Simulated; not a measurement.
# Single-point calculation, with input and output: Si

- system: Si (Fd-3m, 2 atoms in the cell)
- method: DFT revPBE, spin-orbit coupling, plane waves, PAW

The structure derives from a Materials Project entry. It belongs to a series of runs on one base structure; here: input drawn at random. Figures and captions count atoms from 1; the log counts them from 0 in places.

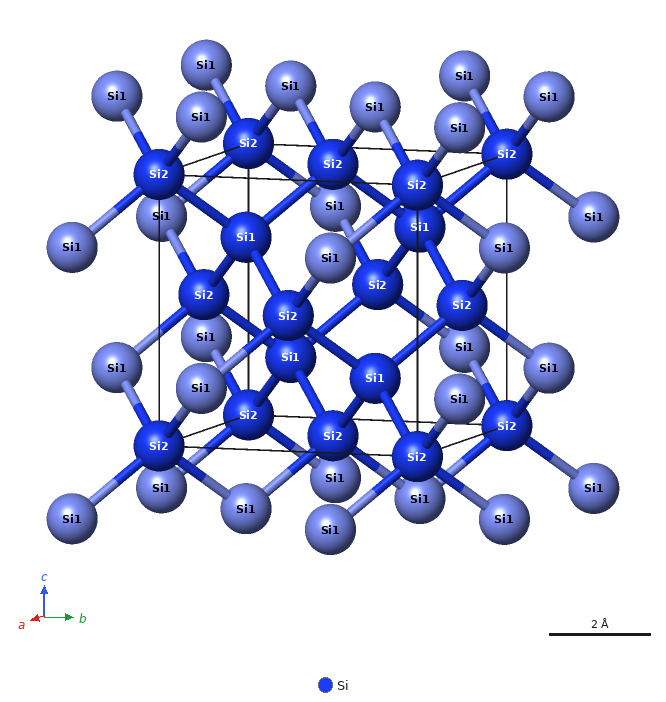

Figure 1. The input geometry (ball-and-stick view of the cell 4 times as large as that of the calculation, set on its symmetry axes, seen slightly off an axis; neighbours outside the cell are drawn fainter; atoms are numbered from 1 in the order of the input).

## Results in brief

| quantity | value |
| --- | --- |
| outcome | converged |
| space group (tolerance 0.01 Å) | Fd-3m (227) |
| electrons treated | 8 |
| free energy | −1276.0615 eV |
| Fermi energy | 6.546 eV |
| gap on the k-point mesh | 1.22 eV |
| net moment of the cell | 0.00 μB |
| integrated absolute moment | 0.00 μB |
| pressure | 2.52 GPa |
| largest force (length of the vector) | 0.035 eV/Å |
| hardware | 1 thread of Arm Neoverse N1, 98 GiB of memory available, shared host |
| wall time | 1.9 s |
| peak memory | 0.29 GiB |

## Remarks

The program warns: the SCF threshold is loose for the printed forces; the SCF threshold is looser than advised for the printed stress; the k-point mesh lowers the symmetry that the run can use.

## Input
```yaml
crystal:
  lattice:
    - [0.0, 2.7218511865, 2.7218511865]
    - [2.7218511865, 0.0, 2.7218511865]
    - [2.7218511865, 2.7218511865, 0.0]
  atoms:
    - { symbol: Si, position: [0.25, 0.25, 0.25] }
    - { symbol: Si, position: [0.0, 0.0, 0.0] }
basis:
  ecutwfc: 420
kpoints:
  mp_grid: { grid: [4, 4, 4], shift: [0.5, 0.5, 0.5] }
hamiltonian:
  xc: revpbe
scf:
  occupations: { method: gaussian, width: 0.1 }
  convergence: { dr2_threshold: "1e-2 eV" }
output:
  forces: true
  stress: true
  eigenvalues: true
magnetization:
  noncollinear: true
  spin_orbit: true
```

Run as:
```bash
dft run input.yaml --threads 1 --pin off --max-ram 1331MiB --backend cpu --events-out ev --progress --plain --runs-dir out
```

## What the program printed
```
Warning: crystal.symmetry: narrowed to the stabiliser of the k-point mesh — unitary ops 48 → 12, anti-unitary 48 → 12; excluded 72 operations that carry a point of the 4×4×4 mesh (shift [0.5, 0.5, 0.5]) off the mesh (the run samples exactly the mesh kpoints.mp_grid names, as under crystal.symmetry.detect: false, and its converged state has the mesh's symmetry, not the crystal's; ε∞, the Born charges and the force constants of a linear response (`dielectric:` by the response, `phonons.method: dfpt`) are averaged over those of the crystal's operations that the state keeps within a tolerance, where `mesh_tensors`, `unaveraged_element` or `gamma_mean_max_change_ev_ang2` stands beside them; a row that `dielectric.field_direction` solves alone is averaged likewise, with nothing beside; a Γ-centred mesh of equal divisions is mapped onto itself by every operation and keeps the whole group, as does a half-shifted one under kpoints.further_shifts: images)
Warning: scf.convergence.dr2_threshold = 1e-2 eV is looser than this run's default, which is 1e-7 eV or tighter. The error in the forces grows as the threshold's square root, so leave the key out unless less accurate forces are enough
Warning: output.stress: scf.convergence.dr2_threshold = 1e-2 eV is looser than the 2e-10 eV advised for a printed stress (1e-10 eV for each atom of the cell: 2). What an SCF threshold leaves in a stress goes as its square root, and in the free energy as the threshold itself, and one threshold admits the most on a small cell: of the crystals measured, under no hybrid functional and no lock of the moments, on runs that ended without the residual-converged pass, on stresses that held no estimate of that error, the worst erred by over 100 MPa in a component at 1e-7 eV an atom and by under 5 at 1e-10. Set scf.convergence.dr2_threshold to 2e-10 eV or tighter. The threshold is an SCF's pass mark: one that does not reach it within its budget of iterations ends unconverged, or closes short of it on a stop that the run arms, and scf.convergence.dr2_threshold's page says what that costs each kind of run
Engine: dft, aarch64-unknown-linux-gnu
Pseudopotentials: kind: paw_fr
Pseudopotential: Si, paw_fr, valence charge 4, recommended cutoff 420 eV (normal), Si.paw#standard-fr
Functional definition: revPBE
  parameter kappa = 1.245
  parameter beta = 0.06672455060314922
  exchange = pbe_x(kappa = kappa, mu = beta*pi^2/3)
  correlation = pbe_c(beta = beta)
non-collinear run that drives no moment, with spin-orbit: no starting moment large enough to seed its density (crystal.atoms[].spin), no starting occupations that ask for one, no magnetisation constraint and no magnetic field, so the semilocal B_xc is pinned to zero
Crystal: 2 atoms, lattice volume = 40.330 Å³
Basis set: ecut = 420 eV, 749 PW (Γ), exchange–correlation on 54×54×54 points (8 copies of the dense FFT grid, shifted against one another)
Bands: 16, of which v1, the nominal top of the filled ones, is band 8 counted from 1 (7 counted from 0)
Symmetry: 12 space group operations + 12 with time reversal
k-points: 10 of 64
Projection manifold: j_resolved (fully-relativistic pseudo-atomic orbitals)
Non-local potential: Si, projectors of the file, l = 0: 2, l = 1: 4, l = 2: 4
PAW form: soft (Blöchl's): semilocal exchange-correlation on the pseudo side does not see the compensation charge
PAW frozen core: Si, regenerated for the run's functional, and the local potential with it (the file was generated under x = pbe(κ = 0.804, μ = 0.2195149727645171), c = pbe(β = 0.06672455060314922))
PAW one-centre angular grid: Si, 110 points (default); XC on 64 Gauss nodes
Initial density: superposition of atomic densities (chi_scale 0.1, normalization cell)
Initial wavefunctions: pseudopotential atomic-orbital guess
Functional: x = revpbe(κ = 1.245, μ = 0.2195149727645171), c = pbe(β = 0.06672455060314922)
SCF iter   1: F=—  HF=-1276.199104 eV  |F-HF|=—  |Δ(HF+E_count)|=         —  Δρ=4.60e-2  dr2=7.58e-1  dr2_m=0.00e0 (ungated)  ethr=3.10e-3  |M|=0.00e0 ∫|m|=0.00e0 μB  |m|>n=0.0e0 m-floor=0.0e0 τ_xc=0.0e0  β_m=0.30  ⟨swp⟩=7.3  Hψ=564  notcnv=0  defer=2
preconditioner: auto → none  [insulator: Δε(μ)=1.451 eV  Ē_g=9.547 eV  σ=0.100 eV  W_gap=1.00  n_scr=8 (ndim 8)  ℏωp=16.5 eV  f_vac=0.000  D(μ)=0.00/eV (n_scr^D=0)  ε∞_Penn≈4.0]
SCF iter   2: F=—  HF=-1276.111947 eV  |F-HF|=—  |Δ(HF+E_count)|=   8.72e-2  Δρ=3.09e-2  dr2=3.23e-1  dr2_m=0.00e0 (ungated)  ethr=3.10e-3  |M|=0.00e0 ∫|m|=0.00e0 μB  |m|>n=0.0e0 m-floor=0.0e0 τ_xc=0.0e0  β_m=0.58  ⟨swp⟩=1.0  Hψ=120  notcnv=0  defer=2
SCF iter   3: F=—  HF=-1276.061047 eV  |F-HF|=—  |Δ(HF+E_count)|=   5.09e-2  Δρ=1.89e-3  dr2=9.55e-4  dr2_m=0.00e0 (ungated)  ethr=3.10e-3  |M|=0.00e0 ∫|m|=0.00e0 μB  |m|>n=0.0e0 m-floor=0.0e0 τ_xc=0.0e0  β_m=0.68  ⟨swp⟩=3.0  Hψ=132  notcnv=0  defer=2
SCF iter   4: F=-1276.061520 eV  HF=-1276.061490 eV  |F-HF|=3.03e-5  |Δ(HF+E_count)|=   4.42e-4  Δρ=2.64e-4  dr2=1.72e-5  dr2_m=0.00e0 (ungated)  ethr=1.19e-5  |M|=0.00e0 ∫|m|=0.00e0 μB  |m|>n=0.0e0 m-floor=0.0e0 τ_xc=0.0e0  ⟨swp⟩=8.5  Hψ=518  notcnv=0
SCF 1 converged in 4 iterations: F = -1276.061520 eV  dr2 = 1.72e-5
  greatest PAW one-centre occupation: 0.633 electrons in one spin orbital (limit 2), on the Si atom at site 1 (counted from 0), in its partial waves of l = 0
```

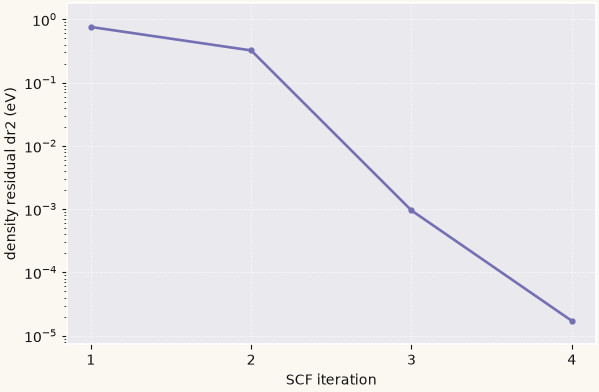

Figure 2. Convergence of the self-consistent field: density residual dr2 against the SCF iteration. The residual falls at every step.

```
SCF converged after 4 iterations
Magnetization: |M| = 0.0000 μB,  M = (+0.0000, +0.0000, +0.0000) μB
Absolute magnetization: 0.0000 μB (∫|m|)
  site 0: m = (+0.0000, +0.0000, +0.0000) μB, |m| = 0.0000 μB  (R = 0.97 Å)
  site 1: m = (+0.0000, +0.0000, +0.0000) μB, |m| = 0.0000 μB  (R = 0.97 Å)
Free energy (F): -1276.061520 eV
Harris-Foulkes:  -1276.061490 eV  (|F-HF|=3.03e-5)
Internal energy: -1276.061520 eV  (E = F + TS)
E sigma→0 (E₀):  -1276.061520 eV
Fermi energy:    6.545731 eV
--- Per-component energies (eV) ---
  E_band       = 9.436168
  E_kinetic    = 80.600612
  E_local      = -54.438236  (includes V_loc(G=0)·N_el)
  E_nonlocal   = 51.060325
  E_hartree    = 14.997087
  E_xc         = -110.438185
  E_vxc        = -93.246402  (∫ρ·V_xc dr)
  E_paw        = -1029.819247  (= ΣΔE_a)
  E_vpaw       = -4.529705  (= ΣTr[D̂ρ^β])
  E_aug_tail   = 0.000013  (compensation charges beyond the density's cutoff)
  E_ewald      = -227.985960
  E_core_change = -0.037929  (= ΣΔE_core)
  E_smearing   = -0.000000  (= −TS)
  E_closure    = 0.000000  (closes the sum)
  Σ components = -1276.061520   (vs F -1276.061520, Δ=0.00e0)
--- Forces (eV/Å), atoms counted from 1 ---
  atom   1  Si     0.02023706     0.02023706     0.02023706
  atom   2  Si    -0.02023706    -0.02023706    -0.02023706
  max |Σ_I F_I| component: 1.04e-17 eV/Å
--- Stress (GPa, compression-positive) ---
        2.520984      -1.009857      -1.009857
       -1.009857       2.520984      -1.009857
       -1.009857      -1.009857       2.520984
  P = ⅓ Tr σ = 2.5210 GPa (25.210 kbar)
--- Band table (eV; the first three rows and the last of 10) ---
  k-point 0: bands = ["-5.4836", "-5.4836", "4.6320", "4.6320", "5.9109", "5.9109", "5.9416", "5.9416", "8.7200", "8.7200", "9.1906", "9.1906", "9.2138", "9.2138", "10.9349", "10.9349"]
  k-point 1: bands = ["-4.4444", "-4.4444", "1.6170", "1.6170", "3.9257", "3.9257", "5.4412", "5.4412", "8.9479", "8.9479", "9.8958", "9.8958", "10.0862", "10.0862", "12.5276", "12.5276"]
  k-point 2: bands = ["-3.2864", "-3.2864", "-0.4914", "-0.4914", "3.9560", "3.9560", "4.6591", "4.6591", "8.4345", "8.4345", "9.7472", "9.7472", "10.3239", "10.3239", "13.5984", "13.5984"]
  k-point 9: bands = ["-2.7882", "-2.7882", "-0.3845", "-0.3845", "2.2573", "2.2573", "4.3384", "4.3384", "8.0955", "8.0955", "11.6875", "11.6875", "11.6971", "11.6971", "13.1784", "13.1784"]
```

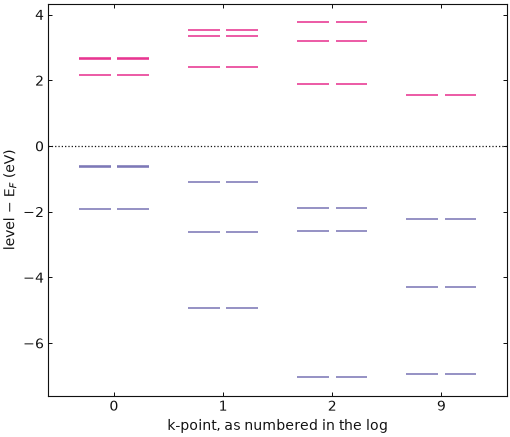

Figure 3. Kohn–Sham levels near the Fermi level (dotted) at the few k-points that the log prints; levels within 0.02 eV of each other stand side by side. Among these points the highest filled and lowest empty levels are 2.15 eV apart; the gap on the full mesh, 1.22 eV, has an edge at a point that isn't printed.
